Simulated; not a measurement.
Run report: C₂H₈AlN, geometry relaxation

C₂H₈AlN, computed with RKS PBE0-D4/def2-SVP.

The input holds or restrains some coordinates. Forces given for the steps count only the free coordinates. Figures and captions count atoms from 1; the log counts them from 0 in places.

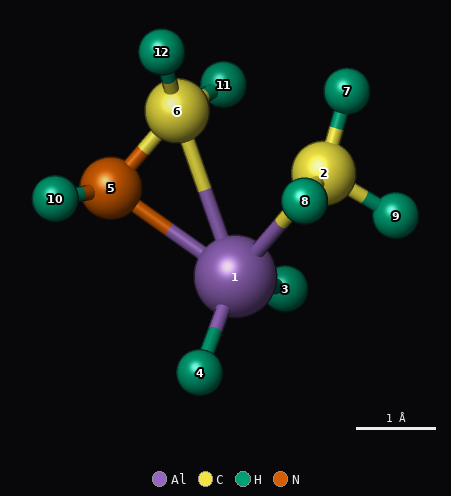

*The starting structure (ball-and-stick view, seen at a tilt; atoms are numbered from 1 in the order of the input). Sticks mark near contacts.*

Bond lengths as drawn: Al–C 2.12 to 2.24 Å, Al–H 1.54 to 1.55 Å, Al–N 1.94 Å, C–H 1.08 to 1.10 Å, C–N 1.32 Å and H–N 1.02 Å.

### Summary

- outcome: converged under the restraints of the input
- total energy: −10277.7157 eV
- mean-field energy: −10277.5273 eV
- dispersion energy: −0.1883 eV
- SCF solution under orbital rotations: stable
- largest force (length of the vector) at the end, held atoms and coordinates included: 0.423 eV/Å
- dipole moment: 3.29 D
- hardware: 4 threads of Arm Neoverse V2, 23 GiB of memory available, shared host
- wall time: 8.5 s (CPU time 30 s)
- peak memory: 0.21 GiB

### The input
```yaml
crystal:
  periodic: [false, false, false]
  atoms:
    - {symbol: Al, position_ang: [0.220000, -1.020500, 0.680800]}
    - {symbol: C, position_ang: [1.143400, 0.656400, -0.221300]}
    - {symbol: H, position_ang: [0.584300, -2.333800, -0.050300]}
    - {symbol: H, position_ang: [0.303100, -0.895900, 2.217500]}
    - {symbol: N, position_ang: [-1.589300, -0.436800, 0.291100]}
    - {symbol: C, position_ang: [-1.026900, 0.245100, -0.689600]}
    - {symbol: H, position_ang: [1.142100, 1.240400, -1.140000]}
    - {symbol: H, position_ang: [1.211000, 1.364100, 0.614400]}
    - {symbol: H, position_ang: [2.096000, 0.099400, -0.233000]}
    - {symbol: H, position_ang: [-2.075500, 0.139900, 0.971500]}
    - {symbol: H, position_ang: [-0.734000, -0.342000, -1.553500]}
    - {symbol: H, position_ang: [-1.274200, 1.283900, -0.887600]}
basis:
  gaussian: {orbitals: def2-SVP}
hamiltonian: {xc: pbe0, dispersion: d4}
relax: {f_tol: 0.04, max_steps: 150, escape_saddle: false, constraints: [{distance: [0, 4]}, {distance: [1, 5]}, {distance: [0, 1]}]}
```

Command:
```bash
dft run in.yaml --threads 4 --pin off --events-out ev --progress --plain --max-ram 9574MiB
```

### Output
```
Functional definition: PBE0
  name "PBE0"
  cite "Adamo & Barone, J. Chem. Phys. 110, 6158 (1999) doi:10.1063/1.478522"
  cite "Perdew, Burke & Ernzerhof, Phys. Rev. Lett. 77, 3865 (1996) doi:10.1103/PhysRevLett.77.3865"
  parent pbe
  parameter a = 0.25
  parameter kappa = 0.804
  parameter beta = 0.06672455060314922
  exchange = (1 - a)*pbe_x(kappa = kappa, mu = beta*pi^2/3) + a*exact_x
  correlation = pbe_c(beta = beta)
1095 factors; integrals over basis functions are off by at most 4.7e-4 eV
mean field evaluation 1: about -10271.1455 eV, gradient 5.2e1 eV
mean field evaluation 2: about -10268.9996 eV, gradient 5.9e1 eV
mean field evaluation 4: about -10277.3272 eV, gradient 4.2e0 eV
mean field evaluation 8: about -10277.3875 eV, gradient 2.3e-1 eV
mean field evaluation 16: about -10277.3876 eV, gradient 5.0e-5 eV
mean field -10277.38761755 eV, -377.6870286813 hartree, gradient 5.0e-5 eV, S^2 0.000000; 0 other end points of the search recorded, 0 dependent functions left out
the calculation of the forces begins
reference -10277.38764761 eV, -377.6870297860 hartree; 20, 20 occupied and 80, 80 virtual orbitals, 1095 factors
relax step   1: F+E_penalty+E_count = -10277.57558774 eV  Δ(F+E_penalty+E_count) = +0.000e0 eV  max|allowed force component| = 6.939e-1 eV/Å  Δτ_max = 0.0000 Å  (25 SCF iters, accepted)
  distance Al 0 - N 4 held at 1.940654 Å   reaction = -2.4088e-2 eV/Å
  distance C 1 - C 5 held at 2.258025 Å   reaction = -5.8593e-1 eV/Å
  distance Al 0 - C 1 held at 2.116234 Å   reaction = +3.5720e-1 eV/Å
these checks for a lower state are left out or cut short: starts, cluster_reference, orbital_swaps, neighbouring_geometries, increment
1095 factors; integrals over basis functions are off by at most 5.0e-4 eV
mean field -10277.48948344 eV, -377.6907721839 hartree, gradient 1.2e-5 eV, S^2 0.000000; 0 other end points of the search recorded, 0 dependent functions left out
the calculation of the forces begins
reference -10277.48951322 eV, -377.6907732783 hartree; 20, 20 occupied and 80, 80 virtual orbitals, 1095 factors
relax step   2: F+E_penalty+E_count = -10277.67810563 eV  Δ(F+E_penalty+E_count) = -1.025e-1 eV  max|allowed force component| = 3.066e-1 eV/Å  Δτ_max = 0.1438 Å  (29 SCF iters, accepted)
  distance Al 0 - N 4 held at 1.940654 Å   reaction = -3.9119e-1 eV/Å
  distance C 1 - C 5 held at 2.258025 Å   reaction = -2.4147e-1 eV/Å
  distance Al 0 - C 1 held at 2.116234 Å   reaction = +1.3098e-2 eV/Å
these checks for a lower state are left out or cut short: starts, cluster_reference, orbital_swaps, neighbouring_geometries, increment
1095 factors; integrals over basis functions are off by at most 5.1e-4 eV
mean field -10277.50923238 eV, -377.6914979440 hartree, gradient 1.0e-5 eV, S^2 0.000000; 0 other end points of the search recorded, 0 dependent functions left out
the calculation of the forces begins
reference -10277.50926238 eV, -377.6914990465 hartree; 20, 20 occupied and 80, 80 virtual orbitals, 1095 factors
relax step   3: F+E_penalty+E_count = -10277.69740870 eV  Δ(F+E_penalty+E_count) = -1.930e-2 eV  max|allowed force component| = 1.363e-1 eV/Å  Δτ_max = 0.0936 Å  (28 SCF iters, accepted)
  distance Al 0 - N 4 held at 1.940654 Å   reaction = -3.7414e-1 eV/Å
  distance C 1 - C 5 held at 2.258025 Å   reaction = -3.9480e-1 eV/Å
  distance Al 0 - C 1 held at 2.116234 Å   reaction = -2.0691e-2 eV/Å
these checks for a lower state are left out or cut short: starts, cluster_reference, orbital_swaps, neighbouring_geometries, increment
1095 factors; integrals over basis functions are off by at most 5.3e-4 eV
mean field evaluation 32: about -10277.4901 eV, gradient 1.0e-1 eV
mean field -10277.51154125 eV, -377.6915827934 hartree, gradient 1.5e-5 eV, S^2 0.000000; 0 other end points of the search recorded, 0 dependent functions left out
the calculation of the forces begins
reference -10277.51157133 eV, -377.6915838988 hartree; 20, 20 occupied and 80, 80 virtual orbitals, 1095 factors
relax step   4: F+E_penalty+E_count = -10277.69991050 eV  Δ(F+E_penalty+E_count) = -2.502e-3 eV  max|allowed force component| = 1.553e-1 eV/Å  Δτ_max = 0.1650 Å  (27 SCF iters, accepted)
  distance Al 0 - N 4 held at 1.940654 Å   reaction = -3.2118e-1 eV/Å
  distance C 1 - C 5 held at 2.258025 Å   reaction = -2.3253e-1 eV/Å
  distance Al 0 - C 1 held at 2.116234 Å   reaction = +1.2395e-2 eV/Å
these checks for a lower state are left out or cut short: starts, cluster_reference, orbital_swaps, neighbouring_geometries, increment
1095 factors; integrals over basis functions are off by at most 5.2e-4 eV
mean field -10277.52299466 eV, -377.6920036986 hartree, gradient 9.2e-6 eV, S^2 0.000000; 0 other end points of the search recorded, 0 dependent functions left out
the calculation of the forces begins
reference -10277.52302470 eV, -377.6920048025 hartree; 20, 20 occupied and 80, 80 virtual orbitals, 1095 factors
relax step   5: F+E_penalty+E_count = -10277.71132335 eV  Δ(F+E_penalty+E_count) = -1.141e-2 eV  max|allowed force component| = 1.041e-1 eV/Å  Δτ_max = 0.0450 Å  (29 SCF iters, accepted)
  distance Al 0 - N 4 held at 1.940654 Å   reaction = -3.9303e-1 eV/Å
  distance C 1 - C 5 held at 2.258025 Å   reaction = -3.0815e-1 eV/Å
  distance Al 0 - C 1 held at 2.116234 Å   reaction = +1.7835e-2 eV/Å
these checks for a lower state are left out or cut short: starts, cluster_reference, orbital_swaps, neighbouring_geometries, increment
1095 factors; integrals over basis functions are off by at most 5.2e-4 eV
mean field -10277.52679323 eV, -377.6921432933 hartree, gradient 9.6e-6 eV, S^2 0.000000; 0 other end points of the search recorded, 0 dependent functions left out
the calculation of the forces begins
reference -10277.52682331 eV, -377.6921443989 hartree; 20, 20 occupied and 80, 80 virtual orbitals, 1095 factors
relax step   6: F+E_penalty+E_count = -10277.71506971 eV  Δ(F+E_penalty+E_count) = -3.746e-3 eV  max|allowed force component| = 9.869e-2 eV/Å  Δτ_max = 0.0687 Å  (28 SCF iters, accepted)
  distance Al 0 - N 4 held at 1.940654 Å   reaction = -4.1817e-1 eV/Å
  distance C 1 - C 5 held at 2.258025 Å   reaction = -3.5551e-1 eV/Å
  distance Al 0 - C 1 held at 2.116234 Å   reaction = +8.1640e-2 eV/Å
these checks for a lower state are left out or cut short: starts, cluster_reference, orbital_swaps, neighbouring_geometries, increment
1095 factors; integrals over basis functions are off by at most 5.2e-4 eV
mean field -10277.52729446 eV, -377.6921617131 hartree, gradient 1.7e-5 eV, S^2 0.000000; 0 other end points of the search recorded, 0 dependent functions left out
the calculation of the forces begins
reference -10277.52732452 eV, -377.6921628180 hartree; 20, 20 occupied and 80, 80 virtual orbitals, 1095 factors
relax step   7: F+E_penalty+E_count = -10277.71564230 eV  Δ(F+E_penalty+E_count) = -5.726e-4 eV  max|allowed force component| = 1.330e-2 eV/Å  Δτ_max = 0.0161 Å  (23 SCF iters, accepted)
  distance Al 0 - N 4 held at 1.940654 Å   reaction = -4.1040e-1 eV/Å
  distance C 1 - C 5 held at 2.258025 Å   reaction = -3.5982e-1 eV/Å
  distance Al 0 - C 1 held at 2.116234 Å   reaction = +9.8495e-2 eV/Å
1095 factors; integrals over basis functions are off by at most 5.2e-4 eV
mean field evaluation 64: about -10277.5032 eV, gradient 6.6e-1 eV
```

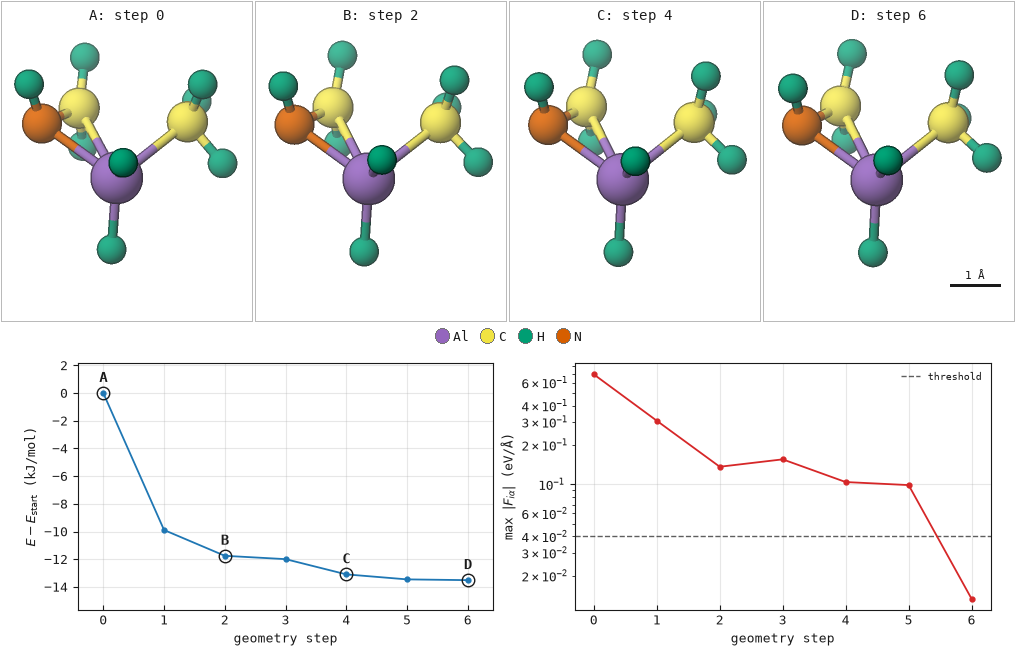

*Frames of the restrained relaxation (ball-and-stick view, seen at a tilt) above the curves, on which the letters mark them (the first geometry is step 0 here and step 1 in the log).*

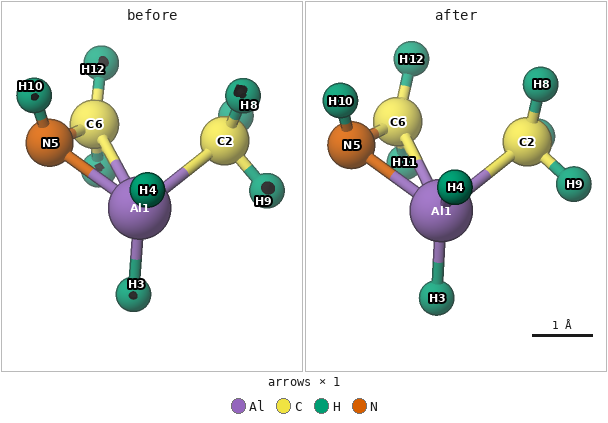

*Before (left) and after (right) the restrained relaxation, at one scale (ball-and-stick view, seen at a tilt). The black arrows give the displacements, at true length.*

Over 6 geometry steps the energy falls by 13.5 kJ/mol. Largest force component: 0.69 eV/Å at the start, 0.013 eV/Å at the end. H7 moves most after the best rigid fit: 0.35 Å. Largest moves by element: H 0.35 Å, Al 0.06 Å, N 0.06 Å, C 0.05 Å. Among the contacts that change: Al1–H4 1.544 → 1.593 Å, Al1–H3 1.547 → 1.589 Å, Al1–C6 2.244 → 2.256 Å, C6–H11 1.085 → 1.097 Å. Among the angles that change: Al1–C2–H7 141.7° → 128.9°, Al1–C2–H8 102.3° → 113.5°, Al1–C6–H12 141.0° → 133.9°. (Atoms are counted from 1 in the order of the input.)

```
mean field -10277.52729446 eV, -377.6921617131 hartree, gradient 1.7e-5 eV, S^2 0.000000; 1 other end points of the search recorded, 0 dependent functions left out
the calculation of the forces begins
reference -10277.52732452 eV, -377.6921628180 hartree; 20, 20 occupied and 80, 80 virtual orbitals, 1095 factors
Total energy: -10277.71567237 eV, -377.6990844735 hartree
Atom 0 at     0.194117    -1.070062     0.646267 Å, force     0.418112    -0.041286     0.050210 eV/Å
Atom 1 at     1.130347     0.627610    -0.202161 Å, force     0.298772    -0.018645     0.124277 eV/Å
Atom 2 at     0.583863    -2.381605    -0.162440 Å, force     0.008692    -0.011403     0.002326 eV/Å
Atom 3 at     0.343118    -0.833384     2.215025 Å, force     0.003460    -0.008911    -0.004549 eV/Å
Atom 4 at    -1.613651    -0.480314     0.258567 Å, force    -0.387721     0.130078    -0.083720 eV/Å
Atom 5 at    -1.052730     0.280276    -0.662825 Å, force    -0.348343    -0.060218    -0.078558 eV/Å
Atom 6 at     1.214278     0.913488    -1.259558 Å, force    -0.001021    -0.001769    -0.004987 eV/Å
Atom 7 at     1.040259     1.533485     0.416279 Å, force     0.001429    -0.003591    -0.007985 eV/Å
Atom 8 at     2.115161     0.179186     0.046761 Å, force     0.006808     0.003489    -0.001631 eV/Å
Atom 9 at    -2.008169     0.067580     1.024009 Å, force     0.000774     0.003013    -0.001595 eV/Å
Atom 10 at    -0.753378    -0.204365    -1.600835 Å, force     0.000877     0.013298     0.008682 eV/Å
Atom 11 at    -1.193215     1.368306    -0.719089 Å, force    -0.001838    -0.004056    -0.002470 eV/Å
Dipole moment:    -0.254278     0.585217    -0.246290 e Å
```

### Trajectory as extended XYZ (Å, eV, eV/Å), 7 frames, from step=1 to step=7
```
12
Properties=species:S:1:pos:R:3:forces:R:3 step=1 energy=-10277.57559
Al    0.2200   -1.0205    0.6808   -0.1165   0.1468  -0.1894
C     1.1434    0.6564   -0.2213    0.1499  -0.1126   0.6283
H     0.5843   -2.3338   -0.0503    0.1733  -0.5089  -0.4173
H     0.3031   -0.8959    2.2175    0.2264   0.2728   0.6939
N    -1.5893   -0.4368    0.2911   -0.2920  -0.1594  -0.2204
C    -1.0269    0.2451   -0.6896   -0.7600  -0.3028   0.1806
H     1.1421    1.2404   -1.1400   -0.1527   0.0055  -0.3632
H     1.2110    1.3641    0.6144   -0.0290   0.2066   0.1144
H     2.0960    0.0994   -0.2330    0.1892  -0.1006  -0.1028
H    -2.0755    0.1399    0.9715    0.1139   0.1387   0.1590
H    -0.7340   -0.3420   -1.5535    0.3481  -0.0987  -0.4300
H    -1.2742    1.2839   -0.8876    0.1495   0.5127  -0.0530
12
Properties=species:S:1:pos:R:3:forces:R:3 step=2 energy=-10277.67811
Al    0.1794   -1.0546    0.6827    0.4024   0.0978   0.1419
C     1.1182    0.6362   -0.1764    0.3612   0.1470   0.0524
H     0.5714   -2.3674   -0.1106   -0.0150  -0.1006  -0.0503
H     0.3804   -0.8049    2.2412   -0.0467  -0.0283   0.0346
N    -1.6179   -0.4562    0.2611   -0.3543   0.0261  -0.3402
C    -1.0417    0.2411   -0.7029   -0.1807   0.1208   0.2503
H     1.0324    1.1478   -1.1492    0.1296  -0.0921   0.1021
H     1.1910    1.4094    0.6097   -0.0713  -0.0724  -0.0865
H     2.0935    0.1085   -0.2124   -0.0028   0.0302  -0.0236
H    -2.0695    0.1233    0.9675    0.0658   0.0641   0.0016
H    -0.6621   -0.3122   -1.5728   -0.1708   0.0561  -0.0450
H    -1.1751    1.3291   -0.8380   -0.1176  -0.2486  -0.0374
12
Properties=species:S:1:pos:R:3:forces:R:3 step=3 energy=-10277.69741
Al    0.1889   -1.0532    0.6814    0.3953  -0.0886   0.0660
C     1.1340    0.6299   -0.1860    0.2948   0.2180   0.0742
H     0.5671   -2.3765   -0.1187   -0.0057  -0.0019   0.0213
H     0.3764   -0.8119    2.2487   -0.0305  -0.0084  -0.0548
N    -1.6109   -0.4635    0.2581   -0.3271   0.0465  -0.0971
C    -1.0357    0.2566   -0.6880   -0.4337   0.0003  -0.2108
H     1.1034    1.0982   -1.1846    0.0364  -0.1062   0.1274
H     1.1418    1.4351    0.5728    0.0088  -0.1071  -0.1285
H     2.1225    0.1207   -0.1461   -0.1049   0.0435   0.0168
H    -2.0568    0.1043    0.9785    0.0704   0.0462   0.0103
H    -0.7152   -0.2764   -1.5972    0.0142   0.0815   0.1166
H    -1.2155    1.3370   -0.8188    0.0821  -0.1238   0.0586
12
Properties=species:S:1:pos:R:3:forces:R:3 step=4 energy=-10277.69991
Al    0.1992   -1.0644    0.6527    0.2457  -0.0485   0.1248
C     1.1149    0.6494   -0.1856    0.2782  -0.0637  -0.0233
H     0.5791   -2.3820   -0.1617   -0.0011   0.0752   0.0068
H     0.3820   -0.8608    2.2268   -0.0012   0.0163  -0.0719
N    -1.6053   -0.4606    0.2714   -0.3729   0.0102  -0.1287
C    -1.0523    0.2612   -0.6865   -0.2407   0.0503   0.0628
H     1.1827    1.0093   -1.2226    0.0556  -0.1149   0.0032
H     1.0834    1.5254    0.4790   -0.0492  -0.0540   0.0894
H     2.0732    0.1215    0.0113    0.0738   0.1553  -0.0859
H    -1.9931    0.1202    1.0141   -0.0374   0.0004   0.0237
H    -0.7458   -0.2615   -1.6015    0.0155  -0.0007  -0.0042
H    -1.2181    1.3425   -0.7975    0.0336  -0.0257   0.0033
12
Properties=species:S:1:pos:R:3:forces:R:3 step=5 energy=-10277.71132
Al    0.1916   -1.0632    0.6585    0.3914  -0.0985   0.0460
C     1.1255    0.6327   -0.1960    0.3149   0.0569   0.0827
H     0.5733   -2.3801   -0.1543   -0.0076   0.0366   0.0247
H     0.3742   -0.8396    2.2285   -0.0218   0.0061  -0.0499
N    -1.6137   -0.4708    0.2632   -0.3476   0.1276  -0.1067
C    -1.0508    0.2688   -0.6756   -0.2653  -0.0521  -0.0642
H     1.1829    0.9883   -1.2366    0.0032  -0.0867   0.0603
H     1.0614    1.5081    0.4712    0.0418  -0.0698  -0.0100
H     2.1077    0.1440   -0.0070   -0.0580   0.1041  -0.0153
H    -2.0177    0.0954    1.0101    0.0011  -0.0080  -0.0080
H    -0.7295   -0.2371   -1.5962   -0.0649   0.0134   0.0303
H    -1.2048    1.3537   -0.7657    0.0126  -0.0294   0.0100
12
Properties=species:S:1:pos:R:3:forces:R:3 step=6 energy=-10277.71507
Al    0.1916   -1.0691    0.6475    0.4393  -0.0638   0.0821
C     1.1298    0.6280   -0.1998    0.2698   0.0249   0.1544
H     0.5830   -2.3840   -0.1563    0.0005  -0.0006  -0.0014
H     0.3518   -0.8358    2.2176   -0.0140  -0.0033  -0.0291
N    -1.6153   -0.4783    0.2576   -0.3767   0.1075  -0.0754
C    -1.0511    0.2762   -0.6672   -0.3934   0.0433  -0.0143
H     1.2055    0.9256   -1.2535    0.0106   0.0031  -0.0419
H     1.0468    1.5298    0.4277   -0.0159  -0.0356  -0.0246
H     2.1156    0.1776    0.0376    0.0224  -0.0207  -0.0036
H    -2.0100    0.0730    1.0216    0.0209  -0.0031  -0.0350
H    -0.7569   -0.2073   -1.6059    0.0342  -0.0382  -0.0123
H    -1.1908    1.3646   -0.7269    0.0022  -0.0135   0.0011
12
Properties=species:S:1:pos:R:3:forces:R:3 step=7 energy=-10277.71564
Al    0.1941   -1.0701    0.6463    0.4181  -0.0413   0.0502
C     1.1303    0.6276   -0.2022    0.2988  -0.0186   0.1243
H     0.5839   -2.3816   -0.1624    0.0087  -0.0114   0.0023
H     0.3431   -0.8334    2.2150    0.0035  -0.0089  -0.0045
N    -1.6137   -0.4803    0.2586   -0.3877   0.1301  -0.0837
C    -1.0527    0.2803   -0.6628   -0.3483  -0.0602  -0.0786
H     1.2143    0.9135   -1.2596   -0.0010  -0.0018  -0.0050
H     1.0403    1.5335    0.4163    0.0014  -0.0036  -0.0080
H     2.1152    0.1792    0.0468    0.0068   0.0035  -0.0016
H    -2.0082    0.0676    1.0240    0.0008   0.0030  -0.0016
H    -0.7534   -0.2044   -1.6008    0.0009   0.0133   0.0087
H    -1.1932    1.3683   -0.7191   -0.0018  -0.0041  -0.0025
```

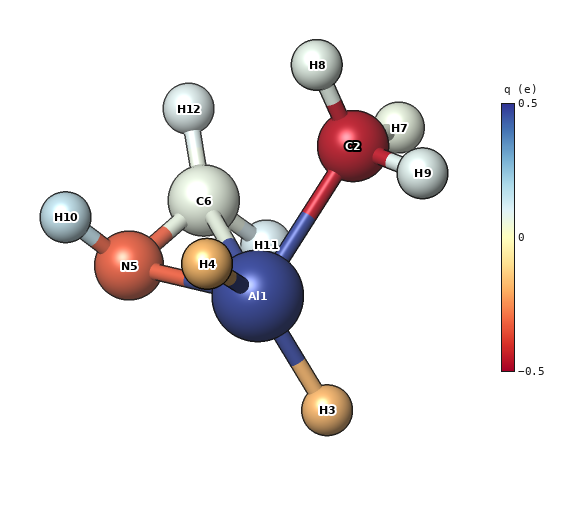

*Mulliken charges, as the colour of each atom (ball-and-stick view, seen at a tilt; atoms are numbered from 1 in the order of the input).*

By element: Al +0.47, C −0.45 to +0.07, H −0.18 to +0.16 and N −0.33 e.
